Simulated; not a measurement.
# Polarisability and absorbance of two-dimensional TiTe2

Wanted: the polarisability per area and the absorbance of a TiTe2 sheet.

Program: an electronic-structure code. Level of theory: DFT, PBE, plane-wave PAW, default files, scalar-relativistic, independent-particle optical response without local fields. Results are calculated unless marked as measured.

## Step 1: The starting structure

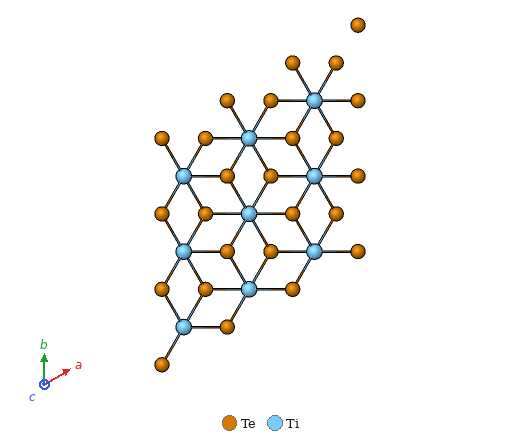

The starting structure, seen from above (tellurium orange, titanium blue). 3×3×1 cells are drawn. Bonds to atoms that aren't drawn are left out. Some periodic images of atoms are drawn too.

The cell holds 3 atoms: 2 Te and 1 Ti. Its edges and angles: a = 3.777 Å, b = 3.777 Å, c = 30.631 Å, α = 90.0°, β = 90.0°, γ = 60.0°. It derives from TiTe2. One layer cut from layered TiTe2. Vacuum lies along c. The height across the vacuum is the one that the program set for its solve, not the one typed.

## Step 2: Relaxation

Spectra hang on bond lengths, so the cell is first brought to its minimum.

This step: DFT, PBE, plane-wave PAW, default files, scalar-relativistic, relaxation.

File input.yaml:

```yaml
crystal:
  lattice:
    - [3.777, 0.0, 0.0]
    - [1.8885, 3.27097795, 0.0]
    - [0.0, 0.0, 19.4153488]
  atoms:
    - { symbol: Te, position: [0.0, 0.0, 0.58795487] }
    - { symbol: Te, position: [0.66666667, 0.66666667, 0.41204513] }
    - { symbol: Ti, position: [0.33333333, 0.33333333, 0.5] }
  periodic: [true, true, false]
kpoints:
  mp_grid: { grid: [8, 8, 1] }
scf:
  occupations: { method: fermi_dirac, width: 0.05 }
hamiltonian:
  xc: pbe
  pseudopotentials: { kind: paw }
output:
  forces: true
  stress: true
relax:
  f_tol: 0.02
  max_steps: 50
  cell: {}
```

The run is started by

```sh
$ dft run input.yaml --threads 4 --pin off --max-ram 8192MiB --backend cpu --events-out ev --progress --plain --runs-dir out
```

Numbers of over 12 decimals in the logs are rounded to 6 here.

Output:

```text
Warning: crystal.periodic: the lattice vector that does not repeat stood 0.000° off the slab's normal, 19.415 Å along it as the deck builds it. The run solves the slab on a vector along the normal, 30.631 Å long, with every atom where it was (on the deck's vector they left 16.00 Å outside them, and the widest stretch free of ions among them is 1.71 Å). A fractional position that the run reports is one of the run's ce [...]
crystal.periodic: the lattice vector that does not repeat stood 0.000° off the slab's normal, 19.415 Å along it as the deck builds it. The run solves the slab on a vector along the normal, 30.631 Å long, with every atom where it was (on the deck's vector they left 16.00 Å outside them, and the widest stretch free of ions among them is 1.71 Å). A fractional position that the run reports is one of the run's cell, which [...]
Engine: dft, x86_64-unknown-linux-gnu
Pseudopotentials: kind: paw
Pseudopotential: Te, paw, valence charge 16, recommended cutoff 420 eV (normal), Te.paw
Pseudopotential: Ti, paw, valence charge 12, recommended cutoff 420 eV (normal), Ti.paw
Functional definition: PBE
  parameter kappa = 0.804
  parameter beta = 0.066725
  exchange = pbe_x(kappa = kappa, mu = beta*pi^2/3)
  correlation = pbe_c(beta = beta)
Crystal: 3 atoms, lattice volume = 378.426 Å³
Basis set: ecut = 420 eV, 7375 PW (Γ), exchange–correlation on 54×54×432 points (8 copies of the dense FFT grid, shifted against one another)
Bands: 27, of which v1, the nominal top of the filled ones, is band 22 counted from 1 (21 counted from 0)
Symmetry: 12 space group operations
Space group: P-3m1 (ITA 164), of the structure as read, at distance tolerance 7.2e-5 Å
k-points: 10 of 64
Non-local potential: Te, projectors of the file, l = 0: 2, l = 1: 2, l = 2: 2, l = 3: 2
Non-local potential: Ti, projectors of the file, l = 0: 3, l = 1: 2, l = 2: 3, l = 3: 1
PAW form: soft (Blöchl's): semilocal exchange-correlation on the pseudo side does not see the compensation charge
PAW one-centre angular grid: Te, 590 points (default); XC on 64 Gauss nodes
PAW one-centre angular grid: Ti, 590 points (default); XC on 64 Gauss nodes
Initial density: superposition of atomic densities (neutral atoms: chi_scale 0, normalization atom), corrected by the library's trained network
Initial wavefunctions: pseudopotential atomic-orbital guess
Functional: x = pbe(κ = 0.804, μ = 0.219515), c = pbe(β = 0.066725)
SCF iter   1: F=—  HF=-16461.657160 eV  |F-HF|=—  |Δ(HF+E_count)|=         —  Δρ=2.15e-3  dr2=4.02e-2  ethr=1.77e-3  ⟨swp⟩=13.2  Hψ=1743  notcnv=0
preconditioner: auto → LDOS  [metal: Δε(μ)=0.033 eV  Ē_g=6.163 eV  σ=0.050 eV  W_gap=0.16  n_scr=18 (ndim 8)  ℏωp=7.6 eV  f_vac=0.754  D(μ)=2.24/eV (n_scr^D=10)  β→1.0]
SCF iter   2: F=—  HF=-16461.654157 eV  |F-HF|=—  |Δ(HF+E_count)|=   3.00e-3  Δρ=1.21e-3  dr2=1.37e-2  ethr=9.13e-5  ⟨swp⟩=3.5  Hψ=634  notcnv=0
SCF iter   3: F=—  HF=-16461.653319 eV  |F-HF|=—  |Δ(HF+E_count)|=   8.38e-4  Δρ=2.69e-4  dr2=6.94e-4  ethr=3.11e-5  ⟨swp⟩=2.3  Hψ=384  notcnv=0
SCF iter   4: F=—  HF=-16461.653346 eV  |F-HF|=—  |Δ(HF+E_count)|=   2.78e-5  Δρ=1.24e-4  dr2=1.14e-4  ethr=1.58e-6  ⟨swp⟩=4.0  Hψ=589  notcnv=0
SCF iter   5: F=—  HF=-16461.653313 eV  |F-HF|=—  |Δ(HF+E_count)|=   3.31e-5  Δρ=3.23e-5  dr2=4.95e-6  ethr=2.60e-7  ⟨swp⟩=3.1  Hψ=534  notcnv=0
SCF iter   6: F=—  HF=-16461.653397 eV  |F-HF|=—  |Δ(HF+E_count)|=   8.37e-5  Δρ=1.84e-5  dr2=1.06e-6  ethr=1.13e-8  ⟨swp⟩=3.0  Hψ=595  notcnv=0
SCF iter   7: F=-16461.653397 eV  HF=-16461.653396 eV  |F-HF|=1.47e-7  |Δ(HF+E_count)|=   6.15e-7  Δρ=2.71e-6  dr2=2.03e-8  ethr=2.27e-10  ⟨swp⟩=5.8  Hψ=1467  notcnv=0
SCF 1 converged in 7 iterations: F = -16461.653397 eV  dr2 = 2.03e-8
  greatest PAW one-centre occupation: 0.999 electrons in one spin orbital (limit 2), on the Ti atom at site 2 (counted from 0), in its partial waves of l = 0
relax step   1: F+E_penalty+E_count = -16461.65339651 eV  Δ(F+E_penalty+E_count) = +0.000e0 eV  max|allowed force component| = 2.144e-1 eV/Å  Δτ_max = 0.0000 Å  P = +0.135 N/m  Ω = 378.426 Å³  fix = [c, alpha, beta]  reactions: c +0.000 N/m  (7 SCF iters, dr2 threshold 1.00e-7 eV, accepted)
Crystal: 3 atoms, lattice volume = 374.103 Å³
Basis set: ecut = 420 eV, 7339 PW (Γ), exchange–correlation on 54×54×432 points (8 copies of the dense FFT grid, shifted against one another)
Initial density: handed on by an earlier stage of this run
Initial wavefunctions: those handed on with the density
iter 1 solved again at ethr=6.04e-5 eV; its pass at ethr=3.10e-3 eV (dr2=2.66e-2 eV) is discarded
SCF iter   1: F=—  HF=-16461.650554 eV  |F-HF|=—  |Δ(HF+E_count)|=         —  Δρ=1.88e-3  dr2=2.24e-2  ethr=6.04e-5  ⟨swp⟩=2.0  Hψ=1838  notcnv=0
preconditioner: auto → LDOS  [insulator: Δε(μ)=0.118 eV  Ē_g=6.057 eV  σ=0.050 eV  W_gap=0.51  n_scr=18 (ndim 8)  ℏωp=7.7 eV  f_vac=0.747  D(μ)=1.57/eV (n_scr^D=8)  ε∞_Penn≈2.6  β→1.0]
SCF iter   2: F=—  HF=-16461.650029 eV  |F-HF|=—  |Δ(HF+E_count)|=   5.25e-4  Δρ=1.37e-3  dr2=1.86e-2  ethr=5.08e-5  ⟨swp⟩=2.2  Hψ=400  notcnv=0
SCF iter   3: F=—  HF=-16461.648762 eV  |F-HF|=—  |Δ(HF+E_count)|=   1.27e-3  Δρ=3.71e-4  dr2=1.76e-3  ethr=4.23e-5  ⟨swp⟩=3.0  Hψ=439  notcnv=0
SCF iter   4: F=—  HF=-16461.648605 eV  |F-HF|=—  |Δ(HF+E_count)|=   1.57e-4  Δρ=1.14e-4  dr2=7.06e-5  ethr=4.01e-6  ⟨swp⟩=2.7  Hψ=380  notcnv=0
SCF iter   5: F=—  HF=-16461.648640 eV  |F-HF|=—  |Δ(HF+E_count)|=   3.47e-5  Δρ=2.19e-5  dr2=1.65e-6  ethr=1.60e-7  ⟨swp⟩=3.0  Hψ=574  notcnv=0
SCF iter   6: F=-16461.648644 eV  HF=-16461.648643 eV  |F-HF|=7.64e-7  |Δ(HF+E_count)|=   3.07e-6  Δρ=8.03e-6  dr2=1.49e-7  ethr=6.82e-10  ⟨swp⟩=7.6  Hψ=1286  notcnv=0
SCF 2 converged in 6 iterations: F = -16461.648644 eV  dr2 = 1.49e-7
relax step   2: F+E_penalty+E_count = -16461.64864391 eV  Δ(F+E_penalty+E_count) = +4.753e-3 eV  max|allowed force component| = 3.203e-1 eV/Å  Δτ_max = 0.0770 Å  P = -0.838 N/m  Ω = 374.103 Å³  energy of the carried Pulay correction = +1.352e-4 eV  fix = [c, alpha, beta]  (6 SCF iters, dr2 threshold 3.00e-7 eV, rejected (line search))
Crystal: 3 atoms, lattice volume = 374.688 Å³
Basis set: ecut = 420 eV, 7351 PW (Γ), exchange–correlation on 54×54×432 points (8 copies of the dense FFT grid, shifted against one another)
iter 1 solved again at ethr=2.52e-5 eV; its pass at ethr=3.10e-3 eV (dr2=1.11e-2 eV) is discarded
SCF iter   1: F=—  HF=-16461.662392 eV  |F-HF|=—  |Δ(HF+E_count)|=         —  Δρ=1.20e-3  dr2=1.18e-2  ethr=2.52e-5  ⟨swp⟩=2.4  Hψ=1612  notcnv=0
preconditioner: auto → LDOS  [metal: Δε(μ)=0.070 eV  Ē_g=6.065 eV  σ=0.050 eV  W_gap=0.33  n_scr=18 (ndim 8)  ℏωp=7.7 eV  f_vac=0.751  D(μ)=1.94/eV (n_scr^D=8)  β→1.0]
SCF iter   2: F=—  HF=-16461.661627 eV  |F-HF|=—  |Δ(HF+E_count)|=   7.65e-4  Δρ=7.45e-4  dr2=5.67e-3  ethr=2.52e-5  ⟨swp⟩=3.0  Hψ=407  notcnv=0
SCF iter   3: F=—  HF=-16461.661288 eV  |F-HF|=—  |Δ(HF+E_count)|=   3.39e-4  Δρ=1.51e-4  dr2=3.10e-4  ethr=1.29e-5  ⟨swp⟩=2.5  Hψ=383  notcnv=0
SCF iter   4: F=—  HF=-16461.661259 eV  |F-HF|=—  |Δ(HF+E_count)|=   2.87e-5  Δρ=6.12e-5  dr2=3.15e-5  ethr=7.04e-7  ⟨swp⟩=3.4  Hψ=482  notcnv=0
SCF iter   5: F=—  HF=-16461.661261 eV  |F-HF|=—  |Δ(HF+E_count)|=   1.27e-6  Δρ=1.38e-5  dr2=1.70e-6  ethr=7.15e-8  ⟨swp⟩=3.2  Hψ=543  notcnv=0
SCF iter   6: F=—  HF=-16461.661317 eV  |F-HF|=—  |Δ(HF+E_count)|=   5.64e-5  Δρ=4.45e-6  dr2=1.02e-7  ethr=3.86e-9  ⟨swp⟩=3.2  Hψ=453  notcnv=0
SCF iter   7: F=—  HF=-16461.661317 eV  |F-HF|=—  |Δ(HF+E_count)|=   7.50e-8  Δρ=8.92e-7  dr2=4.38e-9  ethr=2.32e-10  ⟨swp⟩=3.4  Hψ=579  notcnv=0
SCF iter   8: F=—  HF=-16461.661317 eV  |F-HF|=—  |Δ(HF+E_count)|=   8.72e-9  Δρ=2.00e-7  dr2=1.25e-10  ethr=9.95e-12  ⟨swp⟩=3.1  Hψ=555  notcnv=0
SCF iter   9: F=-16461.661317 eV  HF=-16461.661317 eV  |F-HF|=8.00e-10  |Δ(HF+E_count)|=   2.73e-9  Δρ=4.37e-8  dr2=4.54e-12  ethr=1.00e-12  ⟨swp⟩=10.5  Hψ=1714  notcnv=0
SCF 3 converged in 9 iterations: F = -16461.661317 eV  dr2 = 4.54e-12
relax step   3: F+E_penalty+E_count = -16461.66131713 eV  Δ(F+E_penalty+E_count) = -7.921e-3 eV  max|allowed force component| = 8.356e-3 eV/Å  Δτ_max = 0.0367 Å  P = -0.184 N/m  Ω = 374.688 Å³  energy of the carried Pulay correction = +1.169e-4 eV  fix = [c, alpha, beta]  reactions: c -0.000 N/m  (9 SCF iters, accepted)
[...]
relax step   4: F+E_penalty+E_count = -16461.66170984 eV  Δ(F+E_penalty+E_count) = -3.927e-4 eV  max|allowed force component| = 1.144e-2 eV/Å  Δτ_max = 0.0040 Å  P = -0.090 N/m  Ω = 373.174 Å³  energy of the carried Pulay correction = +1.645e-4 eV  fix = [c, alpha, beta]  reactions: c -0.000 N/m  (6 SCF iters, dr2 threshold 4.71e-8 eV, accepted)
[...]
relax step   5: F+E_penalty+E_count = -16461.66181456 eV  Δ(F+E_penalty+E_count) = -1.047e-4 eV  max|allowed force component| = 1.079e-3 eV/Å  Δτ_max = 0.0010 Å  P = -0.001 N/m  Ω = 372.236 Å³  energy of the carried Pulay correction = +1.941e-4 eV  fix = [c, alpha, beta]  reactions: c -0.000 N/m  (6 SCF iters, dr2 threshold 1.13e-8 eV, accepted)
Initial wavefunctions: pseudopotential atomic-orbital guess (no wavefunctions were taken with the density)
iter 1 solved again at ethr=4.39e-7 eV; its pass at ethr=3.10e-3 eV (dr2=1.93e-4 eV) is discarded
SCF iter   1: F=—  HF=-16461.661551 eV  |F-HF|=—  |Δ(HF+E_count)|=         —  Δρ=7.24e-6  dr2=3.01e-8  ethr=4.39e-7  ⟨swp⟩=5.7  Hψ=2730  notcnv=0
eigensolver tolerance schedule: the retry pair's looser diagonalisation over-reported the residual by 6425.50 of it (diagonalisation noise at 10.20 of the residual, at the tolerance the schedule requests for it); recorded, not acted on — ethr = c·dr2/N_el stays at c = 1.0e-1
preconditioner: auto → LDOS  [metal: Δε(μ)=0.088 eV  Ē_g=6.113 eV  σ=0.050 eV  W_gap=0.40  n_scr=18 (ndim 8)  ℏωp=7.7 eV  f_vac=0.751  D(μ)=1.80/eV (n_scr^D=8)  β→1.0]
SCF iter   2: F=—  HF=-16461.661618 eV  |F-HF|=—  |Δ(HF+E_count)|=   6.73e-5  Δρ=2.15e-6  dr2=1.79e-8  ethr=6.84e-11  ⟨swp⟩=5.2  Hψ=851  notcnv=0
SCF iter   3: F=—  HF=-16461.661618 eV  |F-HF|=—  |Δ(HF+E_count)|=   7.19e-9  Δρ=5.71e-7  dr2=3.32e-9  ethr=4.07e-11  ⟨swp⟩=3.0  Hψ=516  notcnv=0
SCF iter   4: F=—  HF=-16461.661618 eV  |F-HF|=—  |Δ(HF+E_count)|=  4.07e-10  Δρ=2.39e-7  dr2=3.24e-10  ethr=7.54e-12  ⟨swp⟩=4.0  Hψ=616  notcnv=0
SCF iter   5: F=-16461.661618 eV  HF=-16461.661618 eV  |F-HF|=8.33e-10  |Δ(HF+E_count)|=   2.02e-9  Δρ=4.23e-8  dr2=9.86e-12  ethr=1.00e-12  ⟨swp⟩=8.3  Hψ=1869  notcnv=0
SCF 6 converged in 5 iterations: F = -16461.661618 eV  dr2 = 9.86e-12
relax step   6: F+E_penalty+E_count = -16461.66161828 eV  Δ(F+E_penalty+E_count) = +1.963e-4 eV  max|allowed force component| = 1.039e-3 eV/Å  Δτ_max = 0.0000 Å  P = -0.000 N/m  Ω = 372.236 Å³  fix = [c, alpha, beta]  reactions: c -0.000 N/m  stress off target by 4.59e-4 N/m on what of the cell is left free  SCF on the basis re-selected at this cell (its energy is not comparable with the rows above)  (5 SCF iters)
basis re-selected at this cell: Δ(F+E_penalty+E_count) = +1.963e-4 eV, ΔP = +0.000 N/m vs the last step (what re-selecting the basis moved, of the pressure what is left beyond the Pulay correction that the steps carried, after the strain that the cell walked since its last selection, with what the two solves' SCF thresholds leave and, on support functions, any second-order correction that the steps lacked; it is no m [...]
SCF converged after 5 iterations
Free energy (F): -16461.661618 eV
Harris-Foulkes:  -16461.661618 eV  (|F-HF|=8.33e-10)
Internal energy: -16461.647765 eV  (E = F + TS)
E sigma→0 (E₀):  -16461.654692 eV
Entropy (-TS):   -0.013853 eV (-4.618 meV/atom)
Fermi energy:    -4.874069 eV
--- Per-component energies (eV) ---
  E_band       = -1328.582798
  E_kinetic    = 632.100665
  E_local      = -87568.907162  (includes V_loc(G=0)·N_el)
  E_nonlocal   = -612.130477
  E_hartree    = 43740.664377
  E_xc         = -345.938564
  E_vxc        = -330.036317  (∫ρ·V_xc dr)
  E_paw        = -10372.409385  (= ΣΔE_a)
  E_vpaw       = -930.938538  (= ΣTr[D̂ρ^β])
  E_aug_tail   = -0.000226  (compensation charges beyond the density's cutoff)
  E_ewald      = 38064.973007
  E_smearing   = -0.013853  (= −TS)
  E_closure    = 0.000000  (closes the sum)
  Σ components = -16461.661618   (vs F -16461.661618, Δ=0.00e0)
--- Forces (eV/Å), atoms counted from 1 ---
  atom   1  Te     0.00000000     0.00000000    -0.00103875
  atom   2  Te     0.00000000    -0.00000000     0.00103875
  atom   3  Ti     0.00000000     0.00000000     0.00000000
  max |Σ_I F_I| component: 2.31e-18 eV/Å
--- 2D stress c σ (N/m, compression-positive) ---
       -0.000459      -0.000000       0.000000
       -0.000000      -0.000459       0.000000
        0.000000       0.000000      -0.000000
  P = ½ c Tr σ = -0.0005 N/m
--- Relaxed structure (5 steps of the walk, 4 accepted, 1 SCFs on fresh bases) ---
  F+E_penalty+E_count = -16461.66161828 eV   max|allowed force component| = 1.039e-3 eV/Å   (the final SCF, on the basis selected at the relaxed cell)
  cell:  # Å, volume = 372.2356 Å³
    - [3.745978, 0, 0]
    - [1.872989, 3.244112, 0]
    - [0, 0, 30.630698]
  atoms:
    - { symbol: Te, position: [0, 0, 0.374035] }
    - { symbol: Te, position: [0.666667, 0.666667, 0.259818] }
    - { symbol: Ti, position: [0.333333, 0.333333, 0.316926] }
```

It took 10 s on 4 threads of Intel Xeon Platinum 8375C at 2.90GHz (Ice Lake), shared host; peak memory 0.8 GiB.

With the open boundary the program solves in a cell lengthened to 30.6 Å along the normal; volumes below are of that cell.

Step by step:

| step | energy less that of the first step (eV) | largest force component (eV/Å) | volume (Å³) |
| --- | --- | --- | --- |
| 1 | 0.0000 | 0.2144 | 378.43 |
| 2 | 0.0048 | 0.3203 | 374.10 |
| 3 | -0.0079 | 0.0084 | 374.69 |
| 4 | -0.0083 | 0.0114 | 373.17 |
| 5 | -0.0084 | 0.0011 | 372.24 |
| 6* | -0.0082 | 0.0010 | 372.24 |

Relaxation steps marked * repeat the geometry before them on a plane-wave basis chosen anew for their cell, so energy and pressure can jump there. Relaxation step 2 was tried and not accepted.

Forces are held to the 12 operations that the run works with; a distortion that breaks them can't arise in this run.

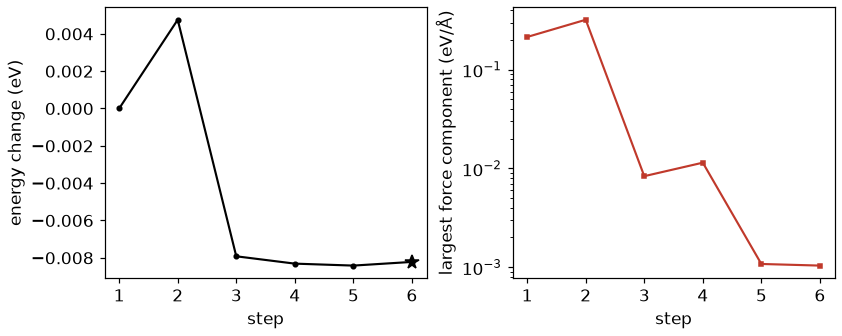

Energy and largest force along the relaxation. Stars mark steps on a basis chosen anew.

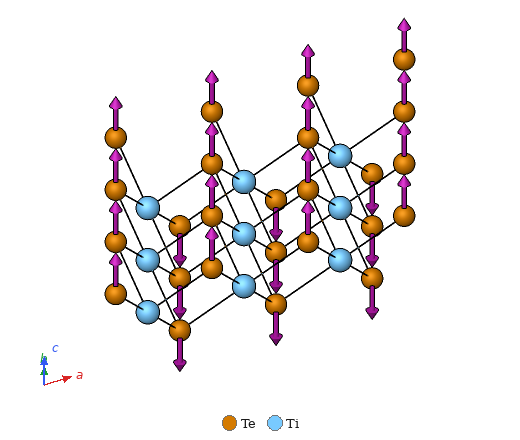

Displacements in the relaxation, exaggerated, measured against the changing cell; the longest in the cell stands for 0.04 Å. Bonds to atoms that aren't drawn are left out. 3×3×1 cells are drawn. Some periodic images of atoms are drawn too.

| cell as run | before | after | change |
| --- | --- | --- | --- |
| a (Å) | 3.777 | 3.746 | -0.8 % |
| b (Å) | 3.777 | 3.746 | -0.8 % |

The atoms that moved most (Å, along periodic axes as changes of fractional coordinates times the final cell, across vacuum about the mean position):

| atom | dx | dy | dz | length |
| --- | --- | --- | --- | --- |
| Te2 | 0.000 | 0.000 | -0.042 | 0.042 |
| Te1 | 0.000 | 0.000 | 0.042 | 0.042 |

The relaxed structure:

```cif
data_structure
_symmetry_space_group_name_H-M 'P 1'
_symmetry_Int_Tables_number 1
_cell_length_a 3.7460
_cell_length_b 3.7460
_cell_length_c 30.6307
_cell_angle_alpha 90.000
_cell_angle_beta 90.000
_cell_angle_gamma 60.000
_cell_volume 372.24
loop_
_atom_site_label
_atom_site_type_symbol
_atom_site_fract_x
_atom_site_fract_y
_atom_site_fract_z
_atom_site_occupancy
Te1 Te 0.00000 0.00000 0.37403 1
Te2 Te 0.66667 0.66667 0.25982 1
Ti3 Ti 0.33333 0.33333 0.31693 1
```

The relaxation ends with a largest force component of 0.0010 eV/Å.

(Part 1 of 2 ends here.)

[Logs are printed without paths, hosts, clocks, repeated set-up lines and the standing remarks that a program may print on its own settings, such as how far it seeks lower states.]

[Hosts, paths, dates, database ids (printed as entryN), source tags and the programs' standing remarks are cut or masked in the printed files.]
